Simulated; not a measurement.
# CH₆Al₂O: single points with varied inputs, part 2 of 2

Gaussian basis; the settings change from run to run.

## (6) RPBE/def2-TZVPP

Input file in.yaml:

```yaml
crystal:
  periodic: [false, false, false]
  atoms:
    - {symbol: Al, position_ang: [-1.013836, 1.500675, 0.197456]}
    - {symbol: C, position_ang: [0.677085, 0.480511, 0.053882]}
    - {symbol: O, position_ang: [-0.631296, -0.296425, -0.037718]}
    - {symbol: Al, position_ang: [0.358867, -1.730063, -0.218264]}
    - {symbol: H, position_ang: [-1.528515, 1.831252, 1.656540]}
    - {symbol: H, position_ang: [-1.548715, 2.190650, -1.121934]}
    - {symbol: H, position_ang: [1.222525, 0.458783, -0.892218]}
    - {symbol: H, position_ang: [1.233466, 0.222395, 0.958002]}
    - {symbol: H, position_ang: [0.652728, -2.180891, -1.697872]}
    - {symbol: H, position_ang: [0.660793, -2.527986, 1.105023]}
basis:
  gaussian: {orbitals: def2-TZVPP}
hamiltonian: {xc: {name: RPBE}}
```

Started as:

```
$ dft run in.yaml --threads 2 --pin off --events-out ev --progress --plain --max-ram 4352MiB
```

The log of the run:

```text
Functional definition: RPBE
  name "RPBE"
  cite "Hammer, Hansen & Nørskov, Phys. Rev. B 59, 7413 (1999) doi:10.1103/PhysRevB.59.7413"
  cite "Perdew, Burke & Ernzerhof, Phys. Rev. Lett. 77, 3865 (1996) doi:10.1103/PhysRevLett.77.3865"
  parameter kappa = 0.804
  parameter beta = 0.06672455060314922
  exchange = rpbe_x(kappa = kappa, mu = beta*pi^2/3)
  correlation = pbe_c(beta = beta)
1223 factors; their error is unknown
mean field evaluation 1: about -16367.2510 eV, gradient 6.4e1 eV
mean field evaluation 2: about -16334.1806 eV, gradient 1.3e2 eV
mean field evaluation 4: about -16375.7854 eV, gradient 1.5e1 eV
mean field evaluation 8: about -16376.2092 eV, gradient 2.0e-1 eV
mean field evaluation 16: about -16376.1937 eV, gradient 7.1e-5 eV
mean field -16376.19367388 eV, -601.8140173323 hartree, gradient 7.1e-5 eV, S^2 0.000000; 0 other end points of the search recorded, 0 dependent functions left out
reference -16376.19372932 eV, -601.8140193697 hartree; 23, 23 occupied and 207, 207 virtual orbitals, 1223 factors
Total energy: -16376.19372932 eV, -601.8140193697 hartree
```

Wall time 2.4 s (2 threads of AMD EPYC 7B13, shared host).

## (7) B2PLYP/def2-mTZVP

Changes to in.yaml since step 6:

```diff
@@ -14,3 +14,3 @@
 basis:
-  gaussian: {orbitals: def2-TZVPP}
-hamiltonian: {xc: {name: RPBE}}
+  gaussian: {orbitals: def2-mTZVP}
+hamiltonian: {xc: {name: B2PLYP}}
```

Launched as before.

The log of the run (excerpt; [...] marks lines left out):

```text
Functional definition: B2PLYP
  name "B2PLYP"
  cite "Grimme, J. Chem. Phys. 124, 034108 (2006) doi:10.1063/1.2148954"
  cite "Becke, Phys. Rev. A 38, 3098 (1988) doi:10.1103/PhysRevA.38.3098"
  cite "Lee, Yang & Parr, Phys. Rev. B 37, 785 (1988) doi:10.1103/PhysRevB.37.785"
[...]
991 factors; integrals over basis functions are off by at most 9.7e-4 eV
[...]
mean field -16362.89869358 eV, -601.3254358181 hartree, gradient 8.8e-6 eV, S^2 0.000000; 0 other end points of the search recorded, 0 dependent functions left out
12 core orbitals not correlated: weight in the atoms' cores, before any rotation towards them, 1.000 or more for the frozen orbitals, at most 0.000 for the correlated occupied ones
reference -16362.89889286 eV, -601.3254431414 hartree; 11, 11 occupied and 82, 82 virtual orbitals, 991 factors
second order -15.07158209 eV of doubles, -0.00000000 eV of singles
Total energy: -16366.96822002 eV, -601.4749881564 hartree
```

Wall time 2.2 s (2 threads of AMD EPYC 7B13, shared host).

## (8) revPBE/aug-pcseg-2

Set apart from the defaults: a grid of angular degree 11, finite nuclei, D4 dispersion.

Changes to in.yaml since step 7:

```diff
@@ -14,3 +14,4 @@
 basis:
-  gaussian: {orbitals: def2-mTZVP}
-hamiltonian: {xc: {name: B2PLYP}}
+  gaussian: {orbitals: aug-pcseg-2, final_grid: {core_spheres: 5, valence_spheres: 4, degree: 11}, nuclear_model: gaussian}
+hamiltonian: {xc: {name: revPBE}, dispersion: d4}
+output: {forces: true}
```

Launched as before.

The log of the run (excerpt; [...] marks lines left out):

```text
Functional definition: revPBE
  name "revPBE"
  cite "Zhang & Yang, Phys. Rev. Lett. 80, 890 (1998) doi:10.1103/PhysRevLett.80.890"
  cite "Perdew, Burke & Ernzerhof, Phys. Rev. Lett. 77, 3865 (1996) doi:10.1103/PhysRevLett.77.3865"
[...]
1393 factors; their error is unknown
[...]
mean field -16373.78430342 eV, -601.7254746012 hartree, gradient 5.1e-5 eV, S^2 0.000000; 0 other end points of the search recorded, 0 dependent functions left out
[...]
reference -16373.78440504 eV, -601.7254783355 hartree; 23, 23 occupied and 307, 307 virtual orbitals, 1393 factors
Total energy: -16374.36613984 eV, -601.7468566951 hartree
Atom 0 at    -1.013836     1.500675     0.197456 Å, force    -0.156480     0.410956     0.052165 eV/Å
Atom 1 at     0.677085     0.480511     0.053882 Å, force     0.040167    -0.247954    -0.023016 eV/Å
Atom 2 at    -0.631296    -0.296425    -0.037718 Å, force    -0.474670    -0.168570    -0.020122 eV/Å
Atom 3 at     0.358867    -1.730063    -0.218264 Å, force     0.118949    -0.390094    -0.047071 eV/Å
Atom 4 at    -1.528515     1.831252     1.656540 Å, force    -0.032846     0.014785     0.127714 eV/Å
Atom 5 at    -1.548715     2.190650    -1.121934 Å, force    -0.036090     0.044131    -0.120438 eV/Å
Atom 6 at     1.222525     0.458783    -0.892218 Å, force     0.262147     0.238687    -0.294752 eV/Å
Atom 7 at     1.233466     0.222395     0.958002 Å, force     0.267092     0.148486     0.331581 eV/Å
Atom 8 at     0.652728    -2.180891    -1.697872 Å, force     0.007090    -0.008935    -0.131428 eV/Å
Atom 9 at     0.660793    -2.527986     1.105023 Å, force     0.004641    -0.041491     0.125368 eV/Å
Dipole moment:     0.264578    -0.253351    -0.034270 e Å
```

Run time: 4.2 s. Hardware: 2 threads of AMD EPYC 7B13, shared host; peak memory 0.53 GiB.

Largest force 0.504 eV/Å, dipole 1.77 D.

## (9) B97M-V/6-31G*

Options: atoms shaken by 0.08 Å, high accuracy.

Input file in.yaml:

```yaml
crystal:
  periodic: [false, false, false]
  atoms:
    - {symbol: Al, position_ang: [-1.119680, 1.534153, 0.189983]}
    - {symbol: C, position_ang: [0.712320, 0.533491, 0.106571]}
    - {symbol: O, position_ang: [-0.563277, -0.195690, -0.055353]}
    - {symbol: Al, position_ang: [0.428560, -1.529951, -0.230371]}
    - {symbol: H, position_ang: [-1.603172, 1.769812, 1.535578]}
    - {symbol: H, position_ang: [-1.476147, 2.249139, -1.160838]}
    - {symbol: H, position_ang: [1.228353, 0.326976, -0.857886]}
    - {symbol: H, position_ang: [1.165212, 0.132000, 0.871280]}
    - {symbol: H, position_ang: [0.516285, -2.137129, -1.557342]}
    - {symbol: H, position_ang: [0.769037, -2.659282, 1.167718]}
basis:
  gaussian: {orbitals: "6-31G*"}
hamiltonian: {xc: {name: B97M-V}}
accuracy: high
output: {forces: true}
```

The command is unchanged.

The log of the run (excerpt; [...] marks lines left out):

```text
Functional definition: B97M-V
  name "B97M-V"
  cite "Mardirossian & Head-Gordon, J. Chem. Phys. 142, 074111 (2015) doi:10.1063/1.4907719"
  cite "Becke, J. Chem. Phys. 107, 8554 (1997) doi:10.1063/1.475007"
  cite "Vydrov & Van Voorhis, J. Chem. Phys. 133, 244103 (2010) doi:10.1063/1.3521275"
  # Of w^i u^j: cxij and so on, Table III.
[...]
  gx(w, u) = cx00 + cx01*u + cx02*u^2 + (cx10 + cx11*u)*w
  gss(w, u) = css00 + css02*u^2 + css10*w + (css32*w^3 + css42*w^4)*u^2
  gos(w, u) = cos00 + cos01*u + cos03*u^3 + cos10*w + cos32*w^3*u^2
[...]
      + integral(e_c_pw_mod_opposite_spin*gos(b97_w_opposite, b97_u_opposite)) + vv10(b, c)
1847 factors; integrals over basis functions are off by at most 3.7e-9 eV
[...]
mean field -16369.99448214 eV, -601.5862012379 hartree, gradient 1.7e-8 eV, S^2 0.000000; 0 other end points of the search recorded, 0 dependent functions left out
[...]
Atom 0 at    -1.119680     1.534153     0.189983 Å, force     1.613278    -0.386117    -2.028292 eV/Å
Atom 1 at     0.712320     0.533491     0.106571 Å, force    -1.628499     2.395815    -5.040347 eV/Å
Atom 2 at    -0.563277    -0.195690    -0.055353 Å, force    -3.370033     0.717027     0.419106 eV/Å
Atom 3 at     0.428560    -1.529951    -0.230371 Å, force     1.045957    -3.535384     2.744068 eV/Å
Atom 4 at    -1.603172     1.769812     1.535578 Å, force    -0.812302     0.403841     2.037511 eV/Å
Atom 5 at    -1.476147     2.249139    -1.160838 Å, force    -0.119392     0.032150    -0.026897 eV/Å
Atom 6 at     1.228353     0.326976    -0.857886 Å, force     0.387030     0.961758     0.284377 eV/Å
Atom 7 at     1.165212     0.132000     0.871280 Å, force     2.931611    -1.617799     4.878293 eV/Å
Atom 8 at     0.516285    -2.137129    -1.557342 Å, force     0.274211    -0.515404    -1.878457 eV/Å
Atom 9 at     0.769037    -2.659282     1.167718 Å, force    -0.321859     1.544114    -1.389363 eV/Å
Dipole moment:     0.118157     0.079646    -0.065200 e Å
```

Wall time 31 s (2 threads of AMD EPYC 7B13, shared host); peak memory 0.52 GiB.

Largest force 5.917 eV/Å, dipole 0.75 D.

## (10) wB97X-V/def2-TZVPP

Input file in.yaml:

```yaml
crystal:
  periodic: [false, false, false]
  atoms:
    - {symbol: Al, position_ang: [-1.013836, 1.500675, 0.197456]}
    - {symbol: C, position_ang: [0.677085, 0.480511, 0.053882]}
    - {symbol: O, position_ang: [-0.631296, -0.296425, -0.037718]}
    - {symbol: Al, position_ang: [0.358867, -1.730063, -0.218264]}
    - {symbol: H, position_ang: [-1.528515, 1.831252, 1.656540]}
    - {symbol: H, position_ang: [-1.548715, 2.190650, -1.121934]}
    - {symbol: H, position_ang: [1.222525, 0.458783, -0.892218]}
    - {symbol: H, position_ang: [1.233466, 0.222395, 0.958002]}
    - {symbol: H, position_ang: [0.652728, -2.180891, -1.697872]}
    - {symbol: H, position_ang: [0.660793, -2.527986, 1.105023]}
basis:
  gaussian: {orbitals: def2-TZVPP}
hamiltonian: {xc: {name: wB97X-V}}
output: {forces: true}
```

The command is unchanged.

The log of the run (excerpt; [...] marks lines left out):

```text
Functional definition: wB97X-V
  name "wB97X-V"
  cite "Mardirossian & Head-Gordon, Phys. Chem. Chem. Phys. 16, 9904 (2014) doi:10.1039/C3CP54374A"
  cite "Becke, J. Chem. Phys. 107, 8554 (1997) doi:10.1063/1.475007"
  cite "Vydrov & Van Voorhis, J. Chem. Phys. 133, 244103 (2010) doi:10.1063/1.3521275"
[...]
      + integral(e_c_pw_opposite_spin*poly(b97_u_opposite, cos0, cos1)) + vv10(b, c)
1261 factors; their error is unknown
318 factors; integrals over basis functions are off by at most 1.2e-5 eV
[...]
mean field -16374.48089978 eV, -601.7510740449 hartree, gradient 1.9e-5 eV, S^2 0.000000; 0 other end points of the search recorded, 0 dependent functions left out
[...]
reference -16374.48089713 eV, -601.7510739478 hartree; 23, 23 occupied and 207, 207 virtual orbitals, 1261 factors
Total energy: -16374.48089713 eV, -601.7510739478 hartree
Atom 0 at    -1.013836     1.500675     0.197456 Å, force    -0.029196     0.061406     0.007794 eV/Å
Atom 1 at     0.677085     0.480511     0.053882 Å, force     0.124414     0.243812     0.030829 eV/Å
Atom 2 at    -0.631296    -0.296425    -0.037718 Å, force    -0.119096    -0.153620    -0.018667 eV/Å
Atom 3 at     0.358867    -1.730063    -0.218264 Å, force    -0.012460    -0.111557    -0.013707 eV/Å
Atom 4 at    -1.528515     1.831252     1.656540 Å, force     0.008242     0.003357    -0.041753 eV/Å
Atom 5 at    -1.548715     2.190650    -1.121934 Å, force     0.008970    -0.007620     0.040885 eV/Å
Atom 6 at     1.222525     0.458783    -0.892218 Å, force     0.008391    -0.030172    -0.008864 eV/Å
Atom 7 at     1.233466     0.222395     0.958002 Å, force     0.008333    -0.031765     0.000447 eV/Å
Atom 8 at     0.652728    -2.180891    -1.697872 Å, force     0.001174     0.006387     0.057024 eV/Å
Atom 9 at     0.660793    -2.527986     1.105023 Å, force     0.001228     0.019774    -0.053988 eV/Å
Dipole moment:     0.288965    -0.280706    -0.037588 e Å
```

Run time: 12 s. Hardware: 2 threads of AMD EPYC 7B13, shared host; peak memory 0.77 GiB.

Largest force 0.275 eV/Å, dipole 1.94 D.

## (11) All runs side by side

| level | charge | multiplicity | geometry | functions | energy (eV) | time |
| --- | --- | --- | --- | --- | --- | --- |
| B2GP-PLYP/6-31++G** | -1 | 2 | relaxed | 120 | -16362.067 | 11 s |
| B2PLYP/pcseg-2 | 0 | 1 | relaxed | 212 | -16368.832 | 17 s |
| wB97M-V/aug-cc-pVDZ | 0 | 3 | relaxed | 154 | -16367.805 | 1.8 min |
| CAM-B3LYP/def2-SVPD | -1 | 2 | shaken | 139 | -16367.737 | 31 s |
| RPBE/def2-TZVPP | 0 | 1 | relaxed | 230 | -16376.194 | 2.4 s |
| B2PLYP/def2-mTZVP | 0 | 1 | relaxed | 105 | -16366.968 | 2.2 s |
| revPBE/aug-pcseg-2 | 0 | 1 | relaxed | 330 | -16374.366 | 4.2 s |
| B97M-V/6-31G* | 0 | 1 | shaken | 80 | -16369.994 | 31 s |
| wB97X-V/def2-TZVPP | 0 | 1 | relaxed | 230 | -16374.481 | 12 s |

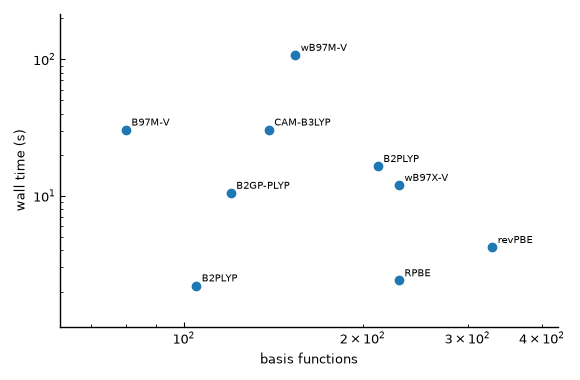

Wall time against the number of basis functions (shared host).

## (12) Results

What follows sums up all 2 parts.

```
                                         quantity                         value
                                             runs                             9
                                         quickest      B2PLYP/def2-mTZVP, 2.2 s
                                          slowest  wB97M-V/aug-cc-pVDZ, 1.8 min
spread of total energies, same state and geometry                        9.2 eV
                  dipole, same state and geometry                1.77 to 1.94 D
```

In words: Run time spans a factor of 49, from B2PLYP/def2-mTZVP to wB97M-V/aug-cc-pVDZ. The jobs differ in tasks and options as well as level. The totals spread over 9 eV; they can't be compared across methods or bases. At the PBE0-D4/def2-TZVP geometry and in the same state, runs without warnings or point charges leave forces up to 0.55 eV/Å (B2PLYP/pcseg-2), against 5.9 eV/Å where the atoms were moved. At that geometry and state the dipole changes by 10 % between the lowest and highest value.
